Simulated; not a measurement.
# C: random displacements

This session takes C and sets out to relax the cell and compute energies and forces of randomly disturbed cells.

Method: DFT LDA, scalar-relativistic, plane waves, PAW.

## Step 1: Starting point

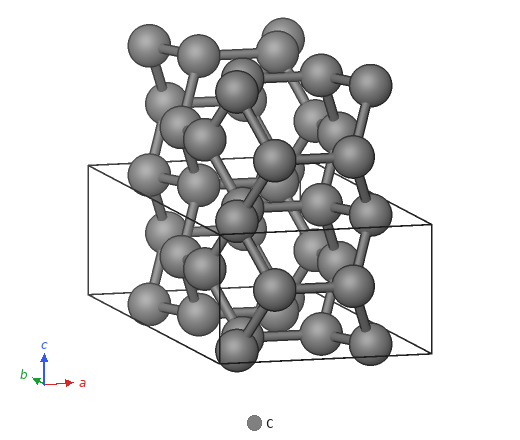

The starting structure, seen slightly off an axis (carbon grey). 1×1×2 cells are drawn. Atoms on the faces are drawn again on the opposite ones. The cell drawn here is the conventional one.

As a file:

```
C
1.0
     2.11521   -4.35931    0.00000
     2.11521    4.35931    0.00000
     0.00000    0.00000    2.49960
C
8
Direct
  0.64822 0.98139 0.00000
  0.35178 0.01861 0.00000
  0.01861 0.35178 0.00000
  0.98139 0.64822 0.00000
  0.40473 0.22637 0.50000
  0.59527 0.77363 0.50000
  0.77363 0.59527 0.50000
  0.22637 0.40473 0.50000
```

Source of the structure: the Materials Project (structure only).

## Step 2: A first look at the start

input.yaml reads:

```yaml
crystal:
  lattice:
    - [2.115211275, -4.35931149, 0.0]
    - [2.115211275, 4.35931149, 0.0]
    - [0.0, 0.0, 2.49959613]
  atoms:
    - { symbol: C, position: [0.64821512, 0.98139076, 0.0] }
    - { symbol: C, position: [0.35178488, 0.01860924, 0.0] }
    - { symbol: C, position: [0.01860924, 0.35178488, 0.0] }
    - { symbol: C, position: [0.98139076, 0.64821512, 0.0] }
    - { symbol: C, position: [0.40472909, 0.226375, 0.5] }
    - { symbol: C, position: [0.59527091, 0.773625, 0.5] }
    - { symbol: C, position: [0.773625, 0.59527091, 0.5] }
    - { symbol: C, position: [0.226375, 0.40472909, 0.5] }
basis:
  ecutwfc: 420
kpoints:
  mp_grid: { grid: [6, 6, 8] }
hamiltonian:
  xc: lda
scf:
  occupations: { method: gaussian, width: 0.1 }
output:
  forces: true
  stress: true
  eigenvalues: true
```

Command:

```sh
$ dft run input.yaml --threads 2 --pin off --max-ram 5120MiB --backend cpu --events-out ev --progress --plain --runs-dir out
```

The log of the run:

```text
Warning: RAYON_NUM_THREADS=2 ignored (pool sized by the plan → 2); use --threads N
Engine: dft, x86_64-unknown-linux-gnu
Pseudopotentials: kind: paw
Pseudopotential: C, paw, valence charge 4, recommended cutoff 420 eV (normal), C.paw
Functional definition: SPW92
  exchange = slater_x
  correlation = pw_c
Crystal: 8 atoms, lattice volume = 46.097 Å³
Basis set: ecut = 420 eV, 893 PW (Γ)
Bands: 24, of which v1, the nominal top of the filled ones, is band 16 counted from 1 (15 counted from 0)
Symmetry: 8 space group operations
Space group: Cmmm (ITA 65), of the structure as read, at distance tolerance 3.6e-5 Å
k-points: 65 of 288
Non-local potential: C, projectors of the file, l = 0: 2, l = 1: 2, l = 2: 1
PAW form: soft (Blöchl's): semilocal exchange-correlation on the pseudo side does not see the compensation charge
PAW frozen core: C, regenerated for the run's functional, and the local potential with it (the file was generated under x = pbe(κ = 0.804, μ = 0.2195149727645171), c = pbe(β = 0.06672455060314922))
PAW one-centre angular grid: C, 110 points (default); XC on 64 Gauss nodes
Initial density: superposition of atomic densities (neutral atoms: chi_scale 0, normalization atom), corrected by the library's trained network
Initial wavefunctions: pseudopotential atomic-orbital guess
Functional: x = slater, c = lda
SCF iter   1: F=—  HF=-1942.802920 eV  |F-HF|=—  |Δ(HF+E_count)|=         —  Δρ=8.52e-3  dr2=1.39e-2  ethr=1.77e-3  ⟨swp⟩=5.6  Hψ=7620  notcnv=0  defer=3
preconditioner: auto → none  [insulator: Δε(μ)=3.260 eV  Ē_g=16.597 eV  σ=0.100 eV  W_gap=1.00  n_scr=8 (ndim 8)  ℏωp=30.9 eV  f_vac=0.000  D(μ)=0.00/eV (n_scr^D=0)  ε∞_Penn≈4.5]
SCF iter   2: F=—  HF=-1942.798767 eV  |F-HF|=—  |Δ(HF+E_count)|=   4.15e-3  Δρ=4.05e-3  dr2=2.73e-3  ethr=4.35e-5  ⟨swp⟩=1.2  Hψ=2234  notcnv=0  defer=6
SCF iter   3: F=—  HF=-1942.798068 eV  |F-HF|=—  |Δ(HF+E_count)|=   6.99e-4  Δρ=5.30e-4  dr2=2.11e-4  ethr=8.53e-6  ⟨swp⟩=2.4  Hψ=2234  notcnv=0  defer=1
automatic band count: iteration 3 solves 23 bands in place of 24: the levels show a gap, and the empty bands left out lie too high to hold charge; the band table lists the bands solved (type scf.n_extra_bands for more)
SCF iter   4: F=—  HF=-1942.798010 eV  |F-HF|=—  |Δ(HF+E_count)|=   5.77e-5  Δρ=9.61e-5  dr2=2.68e-6  ethr=6.59e-7  ⟨swp⟩=2.0  Hψ=2050  notcnv=0  defer=1
SCF iter   5: F=—  HF=-1942.798012 eV  |F-HF|=—  |Δ(HF+E_count)|=   1.35e-6  Δρ=2.86e-5  dr2=2.84e-7  ethr=8.37e-9  ⟨swp⟩=2.0  Hψ=2340  notcnv=0  defer=1
SCF iter   6: F=-1942.798011 eV  HF=-1942.798011 eV  |F-HF|=7.92e-9  |Δ(HF+E_count)|=   6.86e-8  Δρ=9.63e-6  dr2=2.10e-8  ethr=3.13e-10  ⟨swp⟩=7.9  Hψ=6517  notcnv=0
SCF 1 converged in 6 iterations: F = -1942.798011 eV  dr2 = 2.10e-8
SCF converged after 6 iterations
Free energy (F): -1942.798011 eV
Harris-Foulkes:  -1942.798011 eV  (|F-HF|=7.92e-9)
Internal energy: -1942.798011 eV  (E = F + TS)
E sigma→0 (E₀):  -1942.798011 eV
Fermi energy:    14.582691 eV
--- Per-component energies (eV) ---
  E_band       = 124.358697
  E_kinetic    = 739.102734
  E_local      = -539.072850  (includes V_loc(G=0)·N_el)
  E_nonlocal   = 222.361003
  E_hartree    = 121.860371
  E_xc         = -386.849932
  E_vxc        = -481.523691  (∫ρ·V_xc dr)
  E_paw        = -734.079568  (= ΣΔE_a)
  E_vpaw       = -60.229857  (= ΣTr[D̂ρ^β])
  E_aug_tail   = 0.000081  (compensation charges beyond the density's cutoff)
  E_ewald      = -1366.622510
  E_core_change = 0.502660  (= ΣΔE_core)
  E_smearing   = -0.000000  (= −TS)
  E_closure    = 0.000000  (closes the sum)
  Σ components = -1942.798011   (vs F -1942.798011, Δ=0.00e0)
--- Forces (eV/Å), atoms counted from 1 ---
  atom   1  C     -0.01319259     0.01382478     0.00000000
  atom   2  C      0.01319259    -0.01382478    -0.00000000
  atom   3  C      0.01319259     0.01382478    -0.00000000
  atom   4  C     -0.01319259    -0.01382478     0.00000000
  atom   5  C     -0.01113017    -0.02721836     0.00000000
  atom   6  C      0.01113017     0.02721836    -0.00000000
  atom   7  C      0.01113017    -0.02721836    -0.00000000
  atom   8  C     -0.01113017     0.02721836     0.00000000
  max |Σ_I F_I| component: 2.78e-17 eV/Å
--- Stress (GPa, compression-positive) ---
       -7.117477      -0.000000       0.000000
       -0.000000      -7.541595      -0.000000
        0.000000      -0.000000      -7.655191
  P = ⅓ Tr σ = -7.4381 GPa (-74.381 kbar)
--- Band table (eV; the first three rows and the last of 65) ---
  k-point 0: bands = ["-8.5530", "-3.2843", "-2.3200", "-1.8931", "-1.3139", "0.7212", "1.9844", "6.5747", "8.5958", "8.6880", "9.0893", "9.7892", "10.8538", "10.9642", "11.1567", "11.7642", "17.6320", "17.8173", "18.0248", "18.2273", "21.3174", "21.7111", "22.2200"]
  k-point 1: bands = ["-8.2642", "-3.0184", "-2.1266", "-1.6357", "-1.0580", "0.9830", "2.2687", "5.1622", "8.5070", "8.5379", "8.5547", "8.6178", "9.9668", "10.1496", "10.6805", "11.4221", "17.5745", "18.4909", "18.6793", "19.4655", "20.5477", "22.2405", "22.6765"]
  k-point 2: bands = ["-7.4049", "-2.2248", "-1.7271", "-0.8696", "-0.2946", "1.7158", "2.6020", "3.1381", "6.0300", "6.8692", "7.2417", "7.2694", "9.3845", "9.5685", "9.6081", "10.3524", "17.6584", "19.2599", "19.5620", "19.7646", "22.1509", "22.7861", "24.2587"]
  k-point 64: bands = ["-3.5857", "-3.2775", "-1.6966", "-1.3773", "0.8999", "1.2686", "3.4261", "3.6733", "5.1781", "5.3477", "6.7367", "7.2963", "7.4983", "7.6042", "7.7799", "7.7863", "17.1214", "17.1496", "17.9724", "18.4995", "22.4776", "22.7033", "23.9218"]
```

It took 6 s on 2 threads of Intel Xeon at 2.50GHz (Skylake/Cascade Lake), shared host; peak memory 0.35 GiB.

The probe gives pressure -7.4 GPa, largest force 0.03 eV/Å, gap on this mesh 3.26 eV. The gap decides the next run's mesh: 6×6×10 points and a smearing of 0.02 eV.

(Continued in part 2 of 3.)
